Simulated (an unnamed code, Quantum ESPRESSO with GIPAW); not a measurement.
## Shieldings and field gradients in NaOH

The task is to compute NMR shifts of NaOH site by site and to simulate its spectra.

Main program and level: Quantum ESPRESSO with GIPAW 8.0dev (patched build); DFT, PBEsol, plane-wave PAW (pslibrary 1.0.0 recipes), scalar-relativistic, GIPAW; a patched development version of the program.

**1. Set-up**

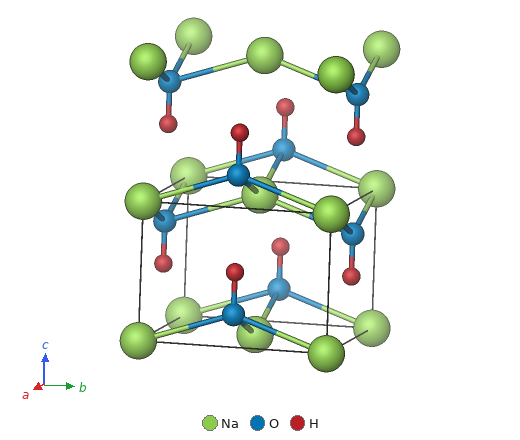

The cell as given, slightly off an axis (sodium green, oxygen blue, hydrogen red). 1×1×2 cells are drawn. Some periodic images of atoms are drawn too.

The cell is a computed entry of the Materials Project; it need not be the form that is stable at ambient conditions.

This structure had its atoms relaxed beforehand (DFT, PBEsol, plane-wave PAW (pslibrary 1.0.0 recipes), Quantum ESPRESSO with GIPAW), starting from the database entry, since shieldings follow bond lengths closely.

**2. Ground state**

GIPAW is a response on top of the ground state, so the wavefunctions come first. Their errors pass straight into the induced current, hence the tight threshold. No empty states are asked for: the response is solved without them. The mesh has a spacing of 0.29 Å⁻¹ at most. The PAW files were made with ld1.x from the pslibrary 1.0.0 recipes, with GIPAW reconstruction switched on.

Contents of run_scf.py:

```python
from ase import Atoms
from ase.calculators.espresso import Espresso, EspressoProfile

atoms = Atoms(
    ['Na', 'Na', 'O', 'O', 'H', 'H'],
    cell=[
        [4.41034672, 0.00000000, 0.00000000],
        [0.00000000, 4.41034672, 0.00000000],
        [0.00000000, 0.00000000, 3.21539271],
    ],
    scaled_positions=[
        [0.50000000, 0.50000000, 0.00000000],
        [0.00000000, 0.00000000, 0.00000000],
        [0.50000000, 0.00000000, 0.76629016],
        [0.00000000, 0.50000000, 0.23370984],
        [0.50000000, 0.00000000, 0.46267572],
        [0.00000000, 0.50000000, 0.53732428],
    ],
    pbc=True,
)
atoms.calc = Espresso(
    profile=EspressoProfile(command='mpirun -np 4 pw.x -nk 4', pseudo_dir='./'),
    pseudopotentials={
        'Na': 'Na.pbesol-spn-kjpaw_psl.1.0.0-gipaw.UPF',
        'O': 'O.pbesol-n-kjpaw_psl.1.0.0-gipaw.UPF',
        'H': 'H.pbesol-kjpaw_psl.1.0.0-gipaw.UPF',
    },
    input_data={
        'control': {'calculation': 'scf', 'prefix': 'x', 'outdir': './tmp/'},
        'system': {'ecutwfc': 75, 'ecutrho': 450, 'nbnd': 16},
        'electrons': {'conv_thr': 1.0e-10, 'mixing_beta': 0.7, 'electron_maxstep': 100},
    },
    kpts=(5, 5, 7),
    koffset=(1, 1, 1),
)
print('energy', atoms.get_potential_energy(), 'eV')
```

ASE writes espresso.pwi from it and starts pw.x, whose log goes to espresso.pwo.

Contents of espresso.pwi:

```
&CONTROL
   calculation      = 'scf'
   outdir           = './tmp/'
   prefix           = 'x'
   pseudo_dir       = './'
/
&SYSTEM
   nbnd             = 16
   ecutwfc          = 75
   ecutrho          = 450
   ntyp             = 3
   nat              = 6
   ibrav            = 0
/
&ELECTRONS
   electron_maxstep = 100
   conv_thr         = 1e-10
   mixing_beta      = 0.7
/
&IONS
/
&CELL
/
&FCP
/
&RISM
/
ATOMIC_SPECIES
Na 22.98976928 Na.pbesol-spn-kjpaw_psl.1.0.0-gipaw.UPF
O 15.999 O.pbesol-n-kjpaw_psl.1.0.0-gipaw.UPF
H 1.008 H.pbesol-kjpaw_psl.1.0.0-gipaw.UPF

K_POINTS automatic
5 5 7  1 1 1

CELL_PARAMETERS angstrom
4.41034672000000 0.00000000000000 0.00000000000000
0.00000000000000 4.41034672000000 0.00000000000000
0.00000000000000 0.00000000000000 3.21539271000000

ATOMIC_POSITIONS angstrom
Na 2.2051733600 2.2051733600 0.0000000000  
Na 0.0000000000 0.0000000000 0.0000000000  
O 2.2051733600 0.0000000000 2.4639237942  
O 0.0000000000 2.2051733600 0.7514689158  
H 2.2051733600 0.0000000000 1.4876841372  
H 0.0000000000 2.2051733600 1.7277085728
```

On the command line:

```sh
python run_scf.py
```

The program printed:

```text
Warning: card &CELL ignored
Warning: card &FCP ignored
Warning: card &RISM ignored

     using ibrav=0 with symmetry is DISCOURAGED, use correct ibrav instead

     bravais-lattice index     =            0
     lattice parameter (alat)  =       8.3343  a.u.
     unit-cell volume          =     422.0618 (a.u.)^3
     number of atoms/cell      =            6
     number of atomic types    =            3
     number of electrons       =        32.00
     number of Kohn-Sham states=           16
     kinetic-energy cutoff     =      75.0000  Ry
     charge density cutoff     =     450.0000  Ry
     scf convergence threshold =      1.0E-10
     mixing beta               =       0.7000
     number of iterations used =            8  plain     mixing
     Exchange-correlation= SLA-PW-PSX-PSC
                           (   1   4  10   8   0   0   0)
[...]
Na                9.00    22.98977     Na( 1.00)
     O                 6.00    15.99900     O ( 1.00)
     H                 1.00     1.00800     H ( 1.00)

     16 Sym. Ops., with inversion, found ( 8 have fractional translation)
[...]
number of k points=    24
[...]
Dense  grid:    67893 G-vectors     FFT dimensions: (  60,  60,  45)

     Smooth grid:    36993 G-vectors     FFT dimensions: (  48,  48,  36)

     Initial potential from superposition of free atoms

     starting charge      31.9871, renormalised to      32.0000
     Starting wfcs are   20 randomized atomic wfcs

     Self-consistent Calculation

     iteration #  1     ecut=    75.00 Ry     beta= 0.70
     Davidson diagonalization with overlap
     ethr =  1.00E-02,  avg # of iterations =  2.0

     total energy              =    -301.17860993 Ry
     estimated scf accuracy    <       1.18195454 Ry

     iteration #  2     ecut=    75.00 Ry     beta= 0.70
     Davidson diagonalization with overlap
     ethr =  3.69E-03,  avg # of iterations =  5.8

     total energy              =    -301.64308551 Ry
     estimated scf accuracy    <       1.28798240 Ry

     iteration #  3     ecut=    75.00 Ry     beta= 0.70
     Davidson diagonalization with overlap
     ethr =  3.69E-03,  avg # of iterations =  2.0

     total energy              =    -301.51500892 Ry
     estimated scf accuracy    <       0.31226292 Ry

[...]
total energy              =    -301.83767339 Ry
[...]
iteration # 33     ecut=    75.00 Ry     beta= 0.70
     Davidson diagonalization with overlap
     ethr =  1.58E-12,  avg # of iterations =  5.0

     total energy              =    -301.83767339 Ry
     estimated scf accuracy    <          1.4E-09 Ry

     iteration # 34     ecut=    75.00 Ry     beta= 0.70
     Davidson diagonalization with overlap
     ethr =  1.58E-12,  avg # of iterations =  5.1

     End of self-consistent calculation
     [one-electron energies left out]

!    total energy              =    -301.83767339 Ry
     total all-electron energy =      -950.828429 Ry
     estimated scf accuracy    <          8.8E-12 Ry

     The total energy is the sum of the following terms:
     one-electron contribution =    -168.56959027 Ry
     hartree contribution      =      98.17965797 Ry
     xc contribution           =     -45.14256854 Ry
     ewald contribution        =    -139.45237579 Ry
     one-center paw contrib.   =     -46.85279676 Ry

     convergence has been achieved in  34 iterations
[...]
JOB DONE.
```

It converged in 34 cycles to an estimated accuracy of 9e-12 Ry, on 24 irreducible k-points.

**3. GIPAW: job nmr**

A uniform field breaks periodicity, so gipaw.x applies it as a wave of small q and takes the limit. It solves for the first-order states, builds the induced current and gets the field at each nucleus by Biot–Savart; the PAW spheres add what the smooth waves miss near the nuclei. pawproj makes the reconstruction use the PAW data sets' own projectors.

Contents of nmr.in:

```
&inputgipaw
  job = 'nmr'
  prefix = 'x'
  tmp_dir = './tmp/'
  restart_mode = 'from_scratch'
  verbosity = 'low'
  q_gipaw = 0.01
  spline_ps = .true.
  conv_threshold = 1.0d-14
  use_nmr_macroscopic_shape = .false.
  pawproj(1) = .true.
  pawproj(2) = .true.
  pawproj(3) = .true.
/
```

On the command line:

```sh
mpirun -np 4 gipaw.x -in nmr.in > nmr.out
```

The program printed:

```text
[banner, memory and clock lines left out]
[a note of our patched build left out]

     Parallelizing q-star over 1 images

     IMPORTANT: XC functional enforced from input :
     Exchange-correlation= PBESOL
                           (   1   4  10   8   0   0   0)
     Any further DFT definition will be discarded
     Please, verify this is what you really want

[...]
projs nearly linearly dependent: l=0  n1,n2= 1, 2  s=  0.99970544
[...]
alpha_pv=     97.2693 eV

     spline_ps is .false., expect some extrapolation errors

     q-space interpolation up to    90.00 Rydberg

     GIPAW job: nmr
     NMR macroscopic correction: no
[...]
Computing the magnetic susceptibility     isolve=0    ethr=  0.1000E-13
     Starting from scratch
     k-point #    1 of    24      pool #  1
[...]
End of magnetic susceptibility calculation

     f-sum rule (1st term):
           -25.6327          0.0000          0.0000
             0.0000        -25.6327          0.0000
             0.0000          0.0000        -25.7192

     f-sum rule (2nd term):
            -1.1420          0.0000          0.0000
             0.0000         -1.1420          0.0000
             0.0000          0.0000         -1.0555

     f-sum rule (should be   -26.7714):
           -26.7747          0.0000          0.0000
             0.0000        -26.7747          0.0000
             0.0000          0.0000        -26.7748

[... susceptibilities left out ...]
     Contributions to the NMR chemical shifts: -------------------------------

     Macroscopic shape contribution in ppm:                    0.00
             0.0000          0.0000          0.0000
             0.0000          0.0000          0.0000
             0.0000          0.0000          0.0000

     Core contribution in ppm:

     Atom  1  Na  pos: (  0.500000  0.500000  0.000000)  core sigma:         376.66
     Atom  2  Na  pos: (  0.000000  0.000000  0.000000)  core sigma:         376.66
     Atom  3  O   pos: (  0.500000  0.000000  0.558669)  core sigma:         270.50
     Atom  4  O   pos: (  0.000000  0.500000  0.170388)  core sigma:         270.50
     Atom  5  H   pos: (  0.500000  0.000000  0.337317)  core sigma:           0.00
     Atom  6  H   pos: (  0.000000  0.500000  0.391740)  core sigma:           0.00

     Bare contribution in ppm:

     Atom  1  Na  pos: (  0.500000  0.500000  0.000000)  bare sigma:         122.66
[...]
Atom  2  Na  pos: (  0.000000  0.000000  0.000000)  bare sigma:         122.66
[...]
Atom  3  O   pos: (  0.500000  0.000000  0.558669)  bare sigma:          77.05
[...]
Atom  4  O   pos: (  0.000000  0.500000  0.170388)  bare sigma:          77.05
[...]
Atom  5  H   pos: (  0.500000  0.000000  0.337317)  bare sigma:          22.70
[...]
Atom  6  H   pos: (  0.000000  0.500000  0.391740)  bare sigma:          22.70
[...]
Diamagnetic contribution in ppm:

     Atom  1  Na  pos: (  0.500000  0.500000  0.000000)  dia sigma:         108.02
[...]
Atom  2  Na  pos: (  0.000000  0.000000  0.000000)  dia sigma:         108.02
[...]
Atom  3  O   pos: (  0.500000  0.000000  0.558669)  dia sigma:          17.62
[...]
Atom  4  O   pos: (  0.000000  0.500000  0.170388)  dia sigma:          17.62
[...]
Atom  5  H   pos: (  0.500000  0.000000  0.337317)  dia sigma:           1.04
[...]
Atom  6  H   pos: (  0.000000  0.500000  0.391740)  dia sigma:           1.04
[...]
Paramagnetic contribution in ppm:

     Atom  1  Na  pos: (  0.500000  0.500000  0.000000)  para sigma:         563.52
[...]
Atom  2  Na  pos: (  0.000000  0.000000  0.000000)  para sigma:         563.52
[...]
Atom  3  O   pos: (  0.500000  0.000000  0.558669)  para sigma:         123.21
[...]
Atom  4  O   pos: (  0.000000  0.500000  0.170388)  para sigma:         123.21
[...]
Atom  5  H   pos: (  0.500000  0.000000  0.337317)  para sigma:           0.00
[...]
Atom  6  H   pos: (  0.000000  0.500000  0.391740)  para sigma:           0.00
[...]
Paramagnetic US occ-occ contribution in ppm:

     Atom  1  Na  pos: (  0.500000  0.500000  0.000000)  para_oo sigma:          -2.21
[...]
Atom  2  Na  pos: (  0.000000  0.000000  0.000000)  para_oo sigma:          -2.21
[...]
Atom  3  O   pos: (  0.500000  0.000000  0.558669)  para_oo sigma:          -0.75
[...]
Atom  4  O   pos: (  0.000000  0.500000  0.170388)  para_oo sigma:          -0.75
[...]
Atom  5  H   pos: (  0.500000  0.000000  0.337317)  para_oo sigma:           0.00
[...]
Atom  6  H   pos: (  0.000000  0.500000  0.391740)  para_oo sigma:           0.00
[...]
Paramagnetic US L_R Q_R contribution in ppm:

     Atom  1  Na  pos: (  0.500000  0.500000  0.000000)  para_lq sigma:        -662.55
[...]
Atom  2  Na  pos: (  0.000000  0.000000  0.000000)  para_lq sigma:        -662.55
[...]
Atom  3  O   pos: (  0.500000  0.000000  0.558669)  para_lq sigma:        -215.88
[...]
Atom  4  O   pos: (  0.000000  0.500000  0.170388)  para_lq sigma:        -215.88
[...]
Atom  5  H   pos: (  0.500000  0.000000  0.337317)  para_lq sigma:           0.00
[...]
Atom  6  H   pos: (  0.000000  0.500000  0.391740)  para_lq sigma:           0.00
[...]
Total NMR chemical shifts in ppm: ---------------------------------------
     (adopting the Simpson convention for anisotropy and asymmetry)-----------

     Atom  1  Na  pos: (  0.500000  0.500000  0.000000)  Total sigma:         506.10
           516.2671         -0.0000         -0.0000
             0.0000        516.2671          0.0000
            -0.0000         -0.0000        485.7697

     Na      1    anisotropy:    -30.50    eta:    0.0000
[...]
Atom  2  Na  pos: (  0.000000  0.000000  0.000000)  Total sigma:         506.10
[... its tensor is left out ...]
     Atom  3  O   pos: (  0.500000  0.000000  0.558669)  Total sigma:         271.74
           261.3695         -0.0000         -0.0000
             0.0000        261.3695         -0.0000
             0.0000          0.0000        292.4895

     O       3    anisotropy:     31.12    eta:    0.0000
[...]
Atom  4  O   pos: (  0.000000  0.500000  0.170388)  Total sigma:         271.74
[... its tensor is left out ...]
     Atom  5  H   pos: (  0.500000  0.000000  0.337317)  Total sigma:          23.73
            17.0766         -0.0000          0.0000
             0.0000         17.0766          0.0000
             0.0000         -0.0000         37.0481

     H       5    anisotropy:     19.97    eta:    0.0000
[...]
Atom  6  H   pos: (  0.000000  0.500000  0.391740)  Total sigma:          23.73
[... its tensor is left out ...]
```

The f-sum rule is met to 0.0034 of 26.8 (0.01 %). Converged shieldings require that this miss be small, but a small miss does not prove them.

From the symmetric part of each tensor, with principal values σ11 ≤ σ22 ≤ σ33: σ_iso is their mean, the span is σ33 − σ11 and the skew 3(σ_iso − σ22)/span. (gipaw.x prints an anisotropy in another convention.)

```csv
site,atom no.,atoms in cell,σ_iso (ppm),span (ppm),skew
Na,1,2,506.1,30.5,-1.00
O,3,2,271.7,31.1,1.00
H,5,2,23.73,19.97,1.00
```

The macroscopic shape term is switched off. For a spherical sample the valence susceptibility of this run would add about 8 ppm to every site, a rough estimate, since the susceptibility converges slowly and lacks part of the PAW terms. Differences within the crystal don't depend on it, but shieldings of different compounds can't be compared to better than a few ppm without it.

An axis of order three or more runs through Na, O and H, so two principal values coincide and the skew is ±1. In this run the largest span is that of O (site symmetry 4mm), with principal values 261.4, 261.4 and 292.5 ppm. On O the most shielded direction lies along its short bond to H: a field along the bond can't mix the bonding orbital with those across it, so the paramagnetic term is smallest there. On H the most shielded direction lies along its short bond to O.

**4. Field gradients**

2H, 23Na and 17O have a quadrupole moment, which couples to the field gradient and broadens the lines. The gradient is a property of the ground-state density and needs no response; it is taken from a second code that counts the whole PAW charge. C_Q = eQV_zz/h, with Q = 0.00285783 barn for 2H, 0.104 barn for 23Na, -0.02558 barn for 17O.

This step: DFT, PBEsol, plane-wave PAW, default files (PAW set soft_2), scalar-relativistic, field gradients (unnamed code), on the same atoms.

Contents of input.yaml:

```yaml
crystal:
  lattice:
    - [4.4103467162, 0.0, 0.0]
    - [0.0, 4.4103467162, 0.0]
    - [0.0, 0.0, 3.2153927082]
  atoms:
    - { symbol: Na, position: [0.5, 0.5, 0.0] }
    - { symbol: Na, position: [0.0, 0.0, 0.0] }
    - { symbol: O, position: [0.5, 0.0, 0.7662901638] }
    - { symbol: O, position: [0.0, 0.5, 0.2337098362] }
    - { symbol: H, position: [0.5, 0.0, 0.462675725] }
    - { symbol: H, position: [0.0, 0.5, 0.537324275] }
kpoints:
  mp_grid: { grid: [5, 5, 7] }
scf:
  occupations: { method: fixed }
hamiltonian:
  xc: pbesol
output:
  forces: false
  stress: false
  efg:
    quadrupole_moments_barn: { Na: 0.104, O: -0.02558, H: 0.00285783 }
```

On the command line:

```sh
dft run input.yaml --threads 4 --pin off --max-ram 8192MiB --backend cpu --events-out ev --progress --plain --runs-dir out
```

The program printed:

```text
[... set-up, SCF cycles and energies left out ...]
--- PAW observables at the nuclei: V_zz in 10²¹ V/m², potentials from the cell's mean, atoms counted from 1 ---
  atom   1  Na V_zz =    +2.114716   η = 0.0000   by run symmetry: allowed   C_q = +5.3179 MHz
  atom   2  Na V_zz =    +2.114716   η = 0.0000   by run symmetry: allowed   C_q = +5.3179 MHz
  atom   3  O  V_zz =   +13.589180   η = 0.0000   by run symmetry: allowed   C_q = -8.4052 MHz
  atom   4  O  V_zz =   +13.589180   η = 0.0000   by run symmetry: allowed   C_q = -8.4052 MHz
  atom   5  H  V_zz =    +4.256136   η = 0.0000   by run symmetry: allowed   C_q = +0.2941 MHz
  atom   6  H  V_zz =    +4.256136   η = 0.0000   by run symmetry: allowed   C_q = +0.2941 MHz
[the lines on potentials at the nuclei are left out]
```

It took 0.63 s on 4 threads; peak memory 0.36 GiB; 1.7 s of CPU time.

The same from gipaw.x, job efg, which warns that it leaves out the neighbours' augmentation charge. V_zz in 10²¹ V/m²:

| site | unnamed code | gipaw.x | η_Q, first | η_Q, second |
| --- | --- | --- | --- | --- |
| Na | 2.115 | 2.124 | 0.00 | 0.00 |
| O | 13.589 | 13.005 | 0.00 | 0.00 |
| H | 4.256 | 5.289 | 0.00 | 0.00 |

Among gradients over 0.05 the ratio is farthest from one on H, by 24 %; the first column is used below.

Among nuclei of half-integer spin the second-order effect is largest for 17O on O (spin 5/2, C_Q -8.41 MHz): at 9.4 T it moves the centre of gravity of the MAS line by -144 ppm from δ_iso, and by a quarter of that at twice the field, by δ_Q = −(3/40)(C_Q/ν0)²(1 + η²/3)[I(I+1) − 3/4]/[I²(2I−1)²] × 10⁶ ppm with ν0 = 54.3 MHz.

**5. From shieldings to shifts**

A shielding is counted from the bare nucleus and a shift from a reference compound, with the opposite sign. A fitted line does better than one reference, as its slope takes up part of the functional's error. For ¹H and ⁷Li, with little paramagnetic shielding, slope and scatter come mostly from geometry, vibration and the shape term.

Reference lines, from the same functional and files: 1H: δ = (29.97 − σ) / 1.233, zero at TMS, fitted to 10 measured values, from Ca(BH4)2, Ca(OH)2, CsH2PO4, LiBH4, LiH, MgH2, NaH and NH4H2PO4, with a scatter of 0.56 ppm r.m.s. (this compound left out), with σ taken with the shape term of a sphere (7.6 ppm here). Kinds of site that fitted badly were split off after the misses were seen, so the scatter is that of the points kept.

Covalently bonded atoms count as neighbours within 1.18 times the sum of their radii. Otherwise a cation's neighbours lie within 1.2 times its shortest bond (1.3 for large cations, each anion's radius taken off where they differ), and an anion's are the cations that count it.

| site | atom no. | atoms in cell | surroundings | bonds (Å) | δ_iso (ppm) | C_Q (MHz) | η_Q |
| --- | --- | --- | --- | --- | --- | --- | --- |
| Na | 1 | 2 | NaO4 | 2.330 | - | 5.32 | 0.00 |
| O | 3 | 2 | hydroxyl; 5 neighbours | 0.98 to 2.33 | - | -8.41 | 0.00 |
| H | 5 | 2 | bound to O, H bond to O at 2.24 Å | 0.976 | -1.07 | 0.294 | 0.00 |

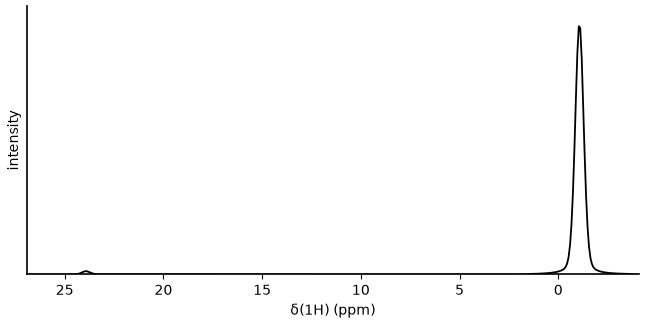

Simulated spectrum: 1H MAS at 25 kHz, 23.5 T (1000.6 MHz), lines broadened by 0.5 ppm; rigid lattice, with dipolar and J couplings left out. Lines over 1.5 % of the strongest (ppm: area): -1.07: 1.00.

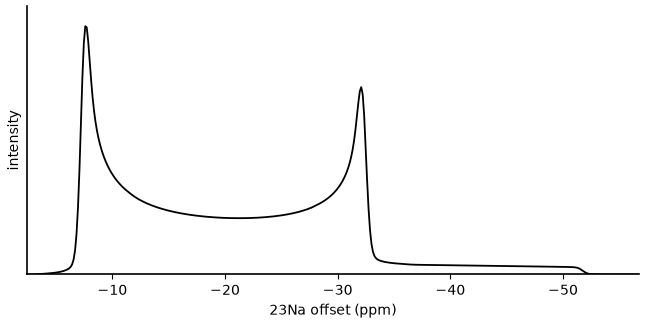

Simulated spectrum: 23Na fast MAS, 16.4 T (184.8 MHz), central transition to second order, lines broadened by 0.8 ppm; the axis counts ppm from the isotropic position of Na, as −Δσ; rigid lattice, with dipolar and J couplings and satellite transitions left out. Most prominent maxima (ppm: height): -7.6: 1.00, -32.1: 0.75.

**6. Results**

```
1H shift                          : -1.07 ppm
2H size of C_Q                    : 0.294 MHz
23Na shielding without shape term : 506.1 ppm
23Na size of C_Q                  : 5.32 MHz
17O shielding without shape term  : 271.7 ppm
17O size of C_Q                   : 8.41 MHz
```

1H has one site (bound to O, H bond to O at 2.24 Å), with isotropic shift -1.07 ppm. No sound run at another cutoff or mesh is at hand, so convergence rests on the f-sum rule and on experience with these files. Hydrogen's values are less sure: spans of ¹H carry errors of some ppm on PAW files, the bulk susceptibility matters on its narrow scale, and it is treated as a fixed classical nucleus at 0 K. In PBE checks against another PAW code, field gradients made this way came out 2 to 6 % larger on O (three silicas and corundum) and 10 % smaller on Al (corundum alone). This build of gipaw.x prints that it is not audited and that its numbers are no references by themselves. It also reports spline_ps as false although the input sets it; why was not traced.

[Banner, clock, file and message-heading lines were taken out of the pw.x and gipaw.x logs.]

[Logs are printed without paths, hosts, clocks, repeated set-up lines and the standing remarks that a program may print on its own settings, such as how far it seeks lower states.]

[Hosts, paths, dates, database ids (printed as entryN), source tags and the programs' standing remarks are cut or masked in the printed files.]

[Where no reference line passes its bar on scatter, no shift is given, so a measured shift of this compound may stand uncompared.]
